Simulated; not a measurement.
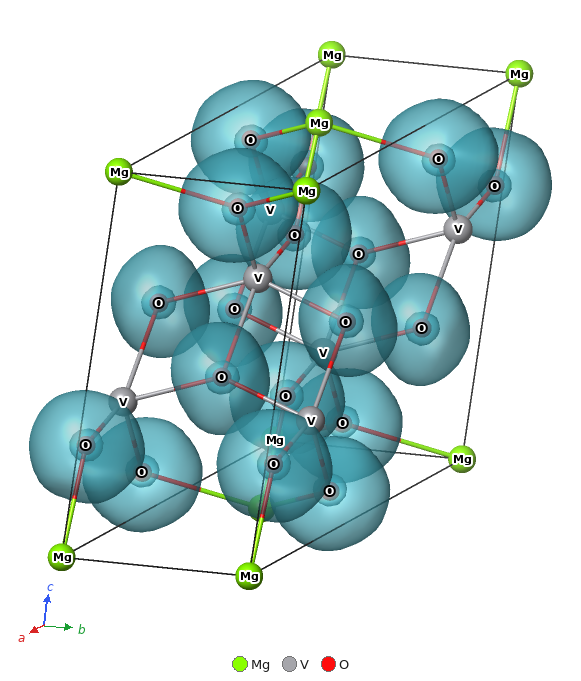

The picture shows: MgV$_{2}$O$_{6}$. Isosurface of the electron localisation function at 0.6 (cyan), seen slightly off an axis. Only the valence region is drawn (cores and ρ < 0.01 e/Å³ removed). Sticks mark near contacts.

Space group C2/m; computed without spin polarisation.

Method: DFT PBEsol, scalar-relativistic, plane waves, PAW.

In a PAW calculation such maps are meaningful between the atoms, not at the nuclei.

```cif
data_structure
_symmetry_space_group_name_H-M 'P 1'
_symmetry_Int_Tables_number 1
_cell_length_a 9.2790
_cell_length_b 3.5020
_cell_length_c 6.7310
_cell_angle_alpha 90.000
_cell_angle_beta 111.770
_cell_angle_gamma 90.000
_cell_volume 203.12
loop_
_atom_site_label
_atom_site_type_symbol
_atom_site_fract_x
_atom_site_fract_y
_atom_site_fract_z
_atom_site_occupancy
Mg1 Mg 0.00000 0.00000 0.00000 1
Mg2 Mg 0.50000 0.50000 0.00000 1
V1 V 0.30460 0.50000 0.34431 1
V2 V 0.80460 0.00000 0.34431 1
V3 V 0.19540 0.00000 0.65569 1
V4 V 0.69540 0.50000 0.65569 1
O1 O 0.46047 0.50000 0.27809 1
O2 O 0.96047 0.00000 0.27809 1
O3 O 0.03953 0.00000 0.72191 1
O4 O 0.53953 0.50000 0.72191 1
O5 O 0.19585 0.50000 0.56754 1
O6 O 0.69585 0.00000 0.56754 1
O7 O 0.30415 0.00000 0.43246 1
O8 O 0.80415 0.50000 0.43246 1
O9 O 0.15104 0.50000 0.11459 1
O10 O 0.65104 0.00000 0.11459 1
O11 O 0.34896 0.00000 0.88541 1
O12 O 0.84896 0.50000 0.88541 1
```

Describe the localisation domains.

At this value the surface marks out twelve regions wrapped around O (the valence shell of each), counted in one cell of 18 atoms. Regions shared between cells count once. Along the contacts the grid gives the following. V–O (1.66 Å): the ELF peaks at about 0.75 in the valence shell of O, 0.5 Å from its nucleus, and is about 0.30 at the midpoint. Mg–O (2.04 Å): the ELF peaks at about 0.85 in the valence shell of O, 0.7 Å from its nucleus, and is about 0.35 at the midpoint; a closed-shell, largely ionic contact.

Does the calculation make it a metal, or give it a gap?

It is gapped, with a Kohn–Sham gap of 2.6 eV on the k-point mesh (the band edges may lie off the mesh, which would make the gap smaller).

The PBEsol relaxation behind this (9 atoms in its input) took 26 s on 2 threads of Intel Xeon 6975P-C (Granite Rapids), with a peak memory of 0.63 GiB. Launch command: `dft run input.yaml --threads 2 --pin off --max-ram 5120MiB --backend cpu --events-out ev --progress --plain --runs-dir out`. The host was shared, so the time is rough. The program was a development build.
